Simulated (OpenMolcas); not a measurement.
# Multiconfigurational calculation, with input and output: Cu²⁺

System: Cu²⁺, among 8 point charges of −1.5 e at 1.8 Å, cube (Oh), whose field is part of the energies.
Method: state-averaged SS-CASPT2, IPEA shift 0.25, imaginary shift 0.1 hartree, closed shells 3s 3p correlated, active space 9 electrons in the shell 3d, basis ANO-RCC-VTZP, DKH2 scalar Hamiltonian, spin-orbit coupling by RASSI with atomic mean-field integrals (OpenMolcas).

## Key numbers

- outcome: converged
- energy of the lowest spin-free term: −1660.03684 hartree
- energy of the lowest spin-orbit level: −1660.04062 hartree
- CASPT2 correlation energy: −0.7264 hartree
- largest spread among components of a term: 19.6 cm⁻¹
- lowest reference weight: 0.930
- hardware: 1 thread of Intel Xeon @ 2.50GHz (Skylake/Cascade Lake), 176 GiB of memory available, shared host
- wall time: 1.6 s

## Remarks

Limits: point charges lack covalency, field too small at true ligand charges.

## The input
```
&GATEWAY
Coord
1

Cu 0.0 0.0 0.0
Basis=ANO-RCC-VTZP
Group=XYZ
NoMove
AngMom=0.0 0.0 0.0
AMFI
XField
4 Angstrom 0
1.039230 1.039230 1.039230 -1.500000
1.039230 1.039230 -1.039230 -1.500000
1.039230 -1.039230 1.039230 -1.500000
1.039230 -1.039230 -1.039230 -1.500000
&SEWARD
&RASSCF
FileOrb=start.orb
Symmetry=1
Spin=2
nActEl=9 0 0
Inactive=3 6
Ras2=5 0
CIRoot=5 5 1
SDav=5
CIMx=300
Iter=120 100
PrWF=0.3
OrbListing=Nothing
MaxOrb=0
>>> COPY $Project.JobIph JOB001
&RASSI
NrOfJobIphs=1 5
1 2 3 4 5
IphNames
JOB001
EJob
SpinOrbit
DIPRint=1.0
SOCoupling=1000.0
Subsets=2
Property=9
'ANGMOM' 1 'ANGMOM' 2 'ANGMOM' 3 'MLTPL  1' 1 'MLTPL  1' 2 'MLTPL  1' 3
'AMFI' 1 'AMFI' 2 'AMFI' 3
SOProperty=3
'ANGMOM' 1 'ANGMOM' 2 'ANGMOM' 3
>>> COPY JOB001 $Project.JobIph
&CASPT2
Multistate=5 1 2 3 4 5
NoMult
Frozen=2 3
IPEA=0.25
Imaginary=0.1
MaxIter=60
WThr=0.0 0.3 0.05
PrWF=0.5
NoMix
```

The file start.orb holds starting orbitals from an earlier step. A driver script formed the levels outside the program, from RASSI's spin-orbit matrix and the CASPT2 energies (for multi-state variants, the effective Hamiltonian), averaged over the components of each term or state. The log and the time are those of the CASPT2 step.

Run as:
```bash
OMP_NUM_THREADS=1 MOLCAS_MEM=1689 MOLCAS_PROJECT=a pymolcas a.inp > a.log  # once for each step of the input, in one work folder
```

## Output (extracts)
```
--- CASPT2 ---
Orbital specifications:
      -----------------------

      Symmetry species                           1   2
                                                ag  au
      Frozen orbitals                            2   3
      Inactive orbitals                          1   3
      Active orbitals                            5   0
      Secondary orbitals                        22  23
      Deleted orbitals                           0   0
      Number of basis functions                 30  29
Type of calculation                        SS-CASPT2
      Fock operator                              state-specific
      IPEA shift                                 0.25
      Real shift                                 0.00
      Imaginary shift                            0.10
      The input orbitals will be transformed to quasi-canonical
Reference energy:       -1659.3104362171
      E2 (Non-variational):      -0.7263133505
      Shift correction:          -0.0001251695
      E2 (Variational):          -0.7264385200
      Total energy:           -1660.0368747371
      Residual norm:              0.0000005912
      Reference weight:           0.92967
      Contributions to the CASPT2 correlation energy
      Active & Virtual Only:         -0.3562972632
      One Inactive Excited:          -0.2846888289
      Two Inactive Excited:          -0.0853272583
Reference energy:       -1659.3104362171
      E2 (Non-variational):      -0.7263058744
      Shift correction:          -0.0001250559
      E2 (Variational):          -0.7264309303
      Total energy:           -1660.0368671474
      Residual norm:              0.0000005964
      Reference weight:           0.92968
      Contributions to the CASPT2 correlation energy
      Active & Virtual Only:         -0.3562890814
      One Inactive Excited:          -0.2846959738
      Two Inactive Excited:          -0.0853208192
::    CASPT2 Root  1     Total energy:  -1660.03687474
::    CASPT2 Root  2     Total energy:  -1660.03686715
::    CASPT2 Root  3     Total energy:  -1660.03678541
::    CASPT2 Root  4     Total energy:  -1660.01762687
::    CASPT2 Root  5     Total energy:  -1660.01763012
```

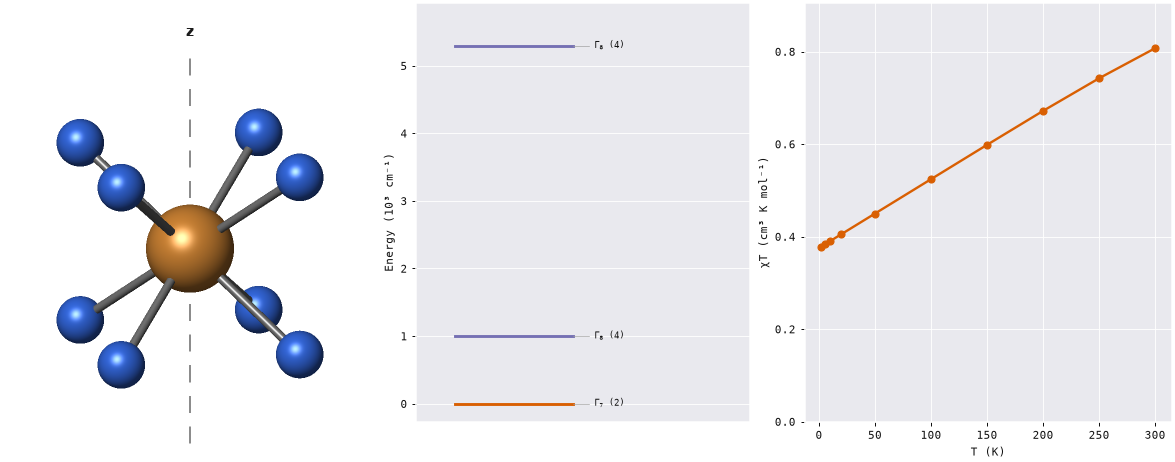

*Cu²⁺ (3d⁹) among 8 point charges of −1.5 e at 1.8 Å, arranged as: cube (Oh), with its levels and susceptibility. Labels give the representation in O, Td, D4 or D3 as the site allows (double group for half-integer spin) where it could be assigned and, in brackets, the degeneracy; spin-free states, where drawn, share the zero of the spin-orbit levels. Powder susceptibility by Van Vleck's formula.*

The ground level is Γ₇, a Kramers doublet, 100 % from states of spin multiplicity 2. Its principal g values are 2.00, 2.00 and 2.00, isotropic. The next level lies at 996 cm⁻¹ (Γ₈). χT is 0.378 cm³ K mol⁻¹ at 2 K and 0.807 at 300 K, an effective moment of 2.54 μB.
